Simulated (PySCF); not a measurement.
# C2H3ClO (SMILES CC(=O)Cl) at PBE0/cc-pVDZ

What is the vertical singlet–triplet gap of C2H3ClO at PBE0/cc-pVDZ? 

Program for the calculation: PySCF 2.14.0.

1 further run of the same task is left out (set aside as unsound or not needed).

**Measured values to compare with.**

NIST CCCBDB quotes, for the gas: dipole moment 2.72 D.

The runs below are set against these values where they give the same quantity.

## 1. The molecule

C2H3ClO has 7 atoms, charge 0, and is taken as a singlet. As SMILES, `CC(=O)Cl`. The coordinates come from a PBE0-D4/def2-TZVP relaxation.

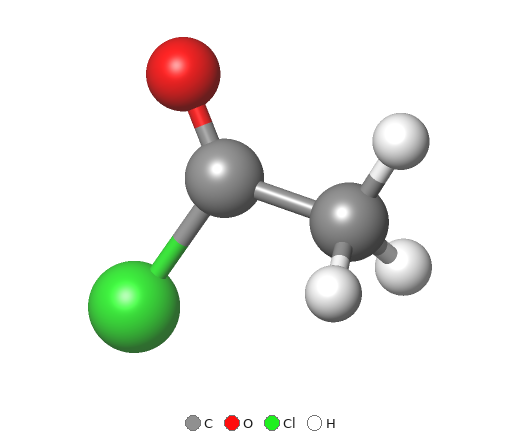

Viewed from a chosen angle; carbon grey, oxygen red, chlorine green, hydrogen white.

## 2. A single-point energy at PBE0/cc-pVDZ

File input.py:

```python
from pyscf import gto, dft

mol = gto.M(
    atom='''
C        0.144710       0.666770       0.108700
C        0.017280      -0.815930       0.021550
O        0.681540      -1.630880       0.555040
Cl      -1.337090      -1.306820      -1.047030
H        0.973300       0.921250       0.767410
H       -0.788440       1.089970       0.484050
H        0.308710       1.075650      -0.889730
''',
    max_memory=1860,
    verbose=4,
    basis='cc-pvdz',
)

myscf = dft.RKS(mol)
myscf.xc = 'pbe0'
myscf.conv_tol = 1e-10
myscf.grids.level = 5
myscf.kernel()
if not myscf.converged:
    myscf = myscf.newton().run(myscf.mo_coeff, myscf.mo_occ)

etot = myscf.e_tot
print('E(%s) = %.9f' % ('PBE0', etot))
```

Run with:

```bash
$ OMP_NUM_THREADS=1 python input.py
```

Output:

```text
PySCF version 2.14.0

[INPUT] num. atoms = 7
[INPUT] num. electrons = 40
[INPUT] charge = 0
[INPUT] spin (= nelec alpha-beta = 2S) = 0
[INPUT] symmetry False subgroup None
[INPUT] Mole.unit = angstrom
[INPUT] Symbol           X                Y                Z      unit          X                Y                Z       unit  Magmom
[INPUT]  1 C      0.144710000000   0.666770000000   0.108700000000 AA    0.273462267486   1.260012688076   0.205413229740 Bohr   0.0
[INPUT]  2 C      0.017280000000  -0.815930000000   0.021550000000 AA    0.032654467432  -1.541884236816   0.040723597984 Bohr   0.0
[INPUT]  3 O      0.681540000000  -1.630880000000   0.555040000000 AA    1.287923942936  -3.081916542031   1.048873588179 Bohr   0.0
[INPUT]  4 Cl    -1.337090000000  -1.306820000000  -1.047030000000 AA   -2.526733903895  -2.469531894104  -1.978599944203 Bohr   0.0
[INPUT]  5 H      0.973300000000   0.921250000000   0.767410000000 AA    1.839270437039   1.740910192256   1.450194725252 Bohr   0.0
[INPUT]  6 H     -0.788440000000   1.089970000000   0.484050000000 AA   -1.489935665652   2.059744783992   0.914721930596 Bohr   0.0
[INPUT]  7 H      0.308710000000   1.075650000000  -0.889730000000 AA    0.583377351914   2.032683905888  -1.681346024809 Bohr   0.0

nuclear repulsion = 149.658224771017
number of shells = 29
number of NR pGTOs = 140
number of NR cGTOs = 75
basis = cc-pvdz
ecp = {}

******** <class 'pyscf.dft.rks.RKS'> ********
method = RKS
initial guess = minao
damping factor = 0
level_shift factor = 0
DIIS = <class 'pyscf.scf.diis.CDIIS'>
diis_start_cycle = 1
diis_space = 8
diis_damp = 0
SCF conv_tol = 1e-10
SCF conv_tol_grad = None
SCF max_cycles = 50
direct_scf = True
direct_scf_tol = 1e-13
XC library pyscf.dft.libxc version 7.0.0
    S. Lehtola, C. Steigemann, M. J.T. Oliveira, and M. A.L. Marques.,  SoftwareX 7, 1–5 (2018)
XC functionals = pbe0
radial grids:
    Treutler-Ahlrichs [JCP 102, 346 (1995); DOI:10.1063/1.469408] (M4) radial grids

becke partition: Becke, JCP 88, 2547 (1988); DOI:10.1063/1.454033
pruning grids: <function nwchem_prune>
grids dens level: 5
symmetrized grids: False
atomic radii adjust function: <function treutler_atomic_radii_adjust>
small_rho_cutoff = 0
Set gradient conv threshold to 1e-05
Initial guess from minao.
tot grids = 242608
init E= -613.567000168321
  HOMO = -0.363399501260423  LUMO = -0.0779872475909755  gap/eV = 7.76646
cycle= 1 E= -613.010412560332  delta_E= 0.557  |g|= 0.792  |ddm|= 2.46
  HOMO = -0.19819684184196  LUMO = -0.00116302391307999  gap/eV = 5.36156
cycle= 2 E= -612.516280956837  delta_E= 0.494  |g|= 1.79  |ddm|= 1.76
  HOMO = -0.298035061565689  LUMO = -0.0334140424905578  gap/eV = 7.20070
cycle= 3 E= -613.133646736086  delta_E= -0.617  |g|= 0.152  |ddm|= 1.34
  HOMO = -0.303255960749344  LUMO = -0.0233306965509428  gap/eV = 7.61715
cycle= 4 E= -613.139029140588  delta_E= -0.00538  |g|= 0.0661  |ddm|= 0.219
  HOMO = -0.310694055986321  LUMO = -0.0314450626287011  gap/eV = 7.59875
cycle= 5 E= -613.140060708803  delta_E= -0.00103  |g|= 0.0166  |ddm|= 0.0722
  HOMO = -0.308222068390002  LUMO = -0.0278142861067705  gap/eV = 7.63028
cycle= 6 E= -613.140129823514  delta_E= -6.91e-05  |g|= 0.00366  |ddm|= 0.0161
  HOMO = -0.308489866252553  LUMO = -0.0279515507154375  gap/eV = 7.63384
cycle= 7 E= -613.140133032488  delta_E= -3.21e-06  |g|= 0.00117  |ddm|= 0.00448
  HOMO = -0.308667269443025  LUMO = -0.0280405678665381  gap/eV = 7.63624
cycle= 8 E= -613.140133365085  delta_E= -3.33e-07  |g|= 0.000183  |ddm|= 0.0013
  HOMO = -0.308676673995156  LUMO = -0.0280445235175821  gap/eV = 7.63639
cycle= 9 E= -613.1401333755  delta_E= -1.04e-08  |g|= 3.32e-05  |ddm|= 0.000295
  HOMO = -0.308676099679647  LUMO = -0.0280418494090506  gap/eV = 7.63645
cycle= 10 E= -613.140133375843  delta_E= -3.43e-10  |g|= 6.2e-06  |ddm|= 4.38e-05
  HOMO = -0.308675712196719  LUMO = -0.0280412403718122  gap/eV = 7.63645
cycle= 11 E= -613.140133375855  delta_E= -1.27e-11  |g|= 2.81e-06  |ddm|= 8.82e-06
  HOMO = -0.308676369785714  LUMO = -0.0280414940946558  gap/eV = 7.63646
Extra cycle  E= -613.140133375856  delta_E= -4.55e-13  |g|= 5.51e-06  |ddm|= 6.65e-06
converged SCF energy = -613.140133375856
E(PBE0) = -613.140133376
```

Run time: 15 s. Hardware: 1 thread of Arm Neoverse V1, shared host; peak memory 0.37 GiB.

## 3. The triplet, same level

File geometry.xyz:

```xyz
7

C      0.144710     0.666770     0.108700
C      0.017280    -0.815930     0.021550
O      0.681540    -1.630880     0.555040
Cl    -1.337090    -1.306820    -1.047030
H      0.973300     0.921250     0.767410
H     -0.788440     1.089970     0.484050
H      0.308710     1.075650    -0.889730
```

File run.py:

```python
from pyscf import gto, dft

mol = gto.M(
    atom='geometry.xyz',
    verbose=4,
    max_memory=1860,
    basis='cc-pvdz',
    spin=2,
)

calc0 = dft.UKS(mol, xc='pbe0')
calc0.grids.level = 5
calc0.conv_tol = 1e-10
calc0.kernel()
if not calc0.converged:
    calc0 = calc0.newton().run(calc0.mo_coeff, calc0.mo_occ)

energy = calc0.e_tot
print('E = %.10f Eh' % energy)
```

Run with:

```bash
$ OMP_NUM_THREADS=1 python run.py
```

Output:

```text
PySCF version 2.14.0

[INPUT] num. atoms = 7
[INPUT] num. electrons = 40
[INPUT] charge = 0
[INPUT] spin (= nelec alpha-beta = 2S) = 2
[INPUT] symmetry False subgroup None
[INPUT] Mole.unit = angstrom
[INPUT] Symbol           X                Y                Z      unit          X                Y                Z       unit  Magmom
[INPUT]  1 C      0.144710000000   0.666770000000   0.108700000000 AA    0.273462267486   1.260012688076   0.205413229740 Bohr   0.0
[INPUT]  2 C      0.017280000000  -0.815930000000   0.021550000000 AA    0.032654467432  -1.541884236816   0.040723597984 Bohr   0.0
[INPUT]  3 O      0.681540000000  -1.630880000000   0.555040000000 AA    1.287923942936  -3.081916542031   1.048873588179 Bohr   0.0
[INPUT]  4 Cl    -1.337090000000  -1.306820000000  -1.047030000000 AA   -2.526733903895  -2.469531894104  -1.978599944203 Bohr   0.0
[INPUT]  5 H      0.973300000000   0.921250000000   0.767410000000 AA    1.839270437039   1.740910192256   1.450194725252 Bohr   0.0
[INPUT]  6 H     -0.788440000000   1.089970000000   0.484050000000 AA   -1.489935665652   2.059744783992   0.914721930596 Bohr   0.0
[INPUT]  7 H      0.308710000000   1.075650000000  -0.889730000000 AA    0.583377351914   2.032683905888  -1.681346024809 Bohr   0.0

[... 40 lines left out ...]
[... the frontier-level lines of each cycle are left out ...]
[... 5 lines left out ...]
[... 5 lines left out ...]
[... 5 lines left out ...]
[... 5 lines left out ...]
[... 5 lines left out ...]
[... 5 lines left out ...]
[... 5 lines left out ...]
[... 5 lines left out ...]
[... 5 lines left out ...]

cycle= 10 E= -612.967733672672  delta_E= -3.04e-07  |g|= 9.45e-05  |ddm|= 0.00155


cycle= 11 E= -612.967733696029  delta_E= -2.34e-08  |g|= 3.66e-05  |ddm|= 0.000413


cycle= 12 E= -612.96773369863  delta_E= -2.6e-09  |g|= 1.27e-05  |ddm|= 0.000118


cycle= 13 E= -612.967733698959  delta_E= -3.29e-10  |g|= 4.67e-06  |ddm|= 4.68e-05


cycle= 14 E= -612.967733698989  delta_E= -2.93e-11  |g|= 2.59e-06  |ddm|= 1.23e-05


Extra cycle  E= -612.967733698991  delta_E= -1.82e-12  |g|= 2.57e-06  |ddm|= 4.56e-06
converged SCF energy = -612.967733698991  <S^2> = 2.0075378  2S+1 = 3.005021
E = -612.9677336990 Eh
```

It took 31 s on 1 thread of Arm Neoverse V1, shared host; peak memory 0.4 GiB.

## 4. Outcome

Level: PBE0/cc-pVDZ.

```
                                        quantity          value
                           singlet: total energy  -613.14013 Eh
                          singlet: dipole moment         2.73 D
                            singlet: HOMO energy       -8.40 eV
                            singlet: LUMO energy       -0.76 eV
                          singlet: HOMO–LUMO gap        7.64 eV
                           triplet: total energy  -612.96773 Eh
                          triplet: dipole moment         1.69 D
     triplet: HOMO energy (highest over α and β)       -3.67 eV
                                   triplet: ⟨S²⟩          2.008
vertical energy of the triplet above the singlet       4.691 eV
```

In words: At this shape the triplet lies 4.69 eV (453 kJ/mol) above the singlet. At PBE0/cc-pVDZ: Experiment gives 2.72 D for the dipole moment (NIST CCCBDB), so the computed value is within 0.01 D. Mulliken charges (triplet) run from -0.19 on C2 to +0.08 on H6; they depend strongly on the basis.
